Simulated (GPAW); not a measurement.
# The N K absorption edge of TaN in polarised light

TaN, hexagonal, space group P6̄m2 (No. 187), a = 2.938 Å and c = 2.883 Å. Nearest to the absorbing atom are six Ta at 2.23 Å. The N K edge was computed with LDA in GPAW, from dipole transitions into the empty bands. One of the 24 atoms of the repeated cell carries a core hole, and the excited electron sits in the lowest empty state. Each line is drawn as a Gaussian of 0.9 eV full width that widens to 3.5 eV at 25 eV.

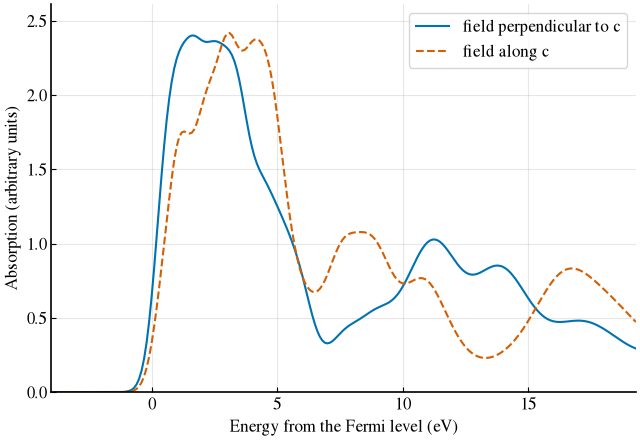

The highest maximum belongs to the field along c, at 3.1 eV; the curve for the field perpendicular to c peaks at 1.6 eV with 99 % of that height. At a K edge the field picks out the empty p states that point along it, so the difference shows how these are oriented. Only 6.5 Å part a hole from its images, so a larger cell could change the shape somewhat. Part of the fall towards the end of the range may be lost weight, since the method's partial waves grow incomplete there.

Measured cost of the runs behind these results (GPAW, LDA, TaN, cutoff 500 eV), all on 4 MPI ranks of Intel Xeon 6975P-C (Granite Rapids), shared host:

| run | atoms | k-mesh | spectrum's k-mesh | empty bands | core hole | wall time |
| --- | --- | --- | --- | --- | --- | --- |
| SCF | 2 | 10×10×9 | – | – | – | 5 s |
| core-level spectrum | 24 | 3×3×3 | 4×4×4 | 216 | XCH | 6.3 min |
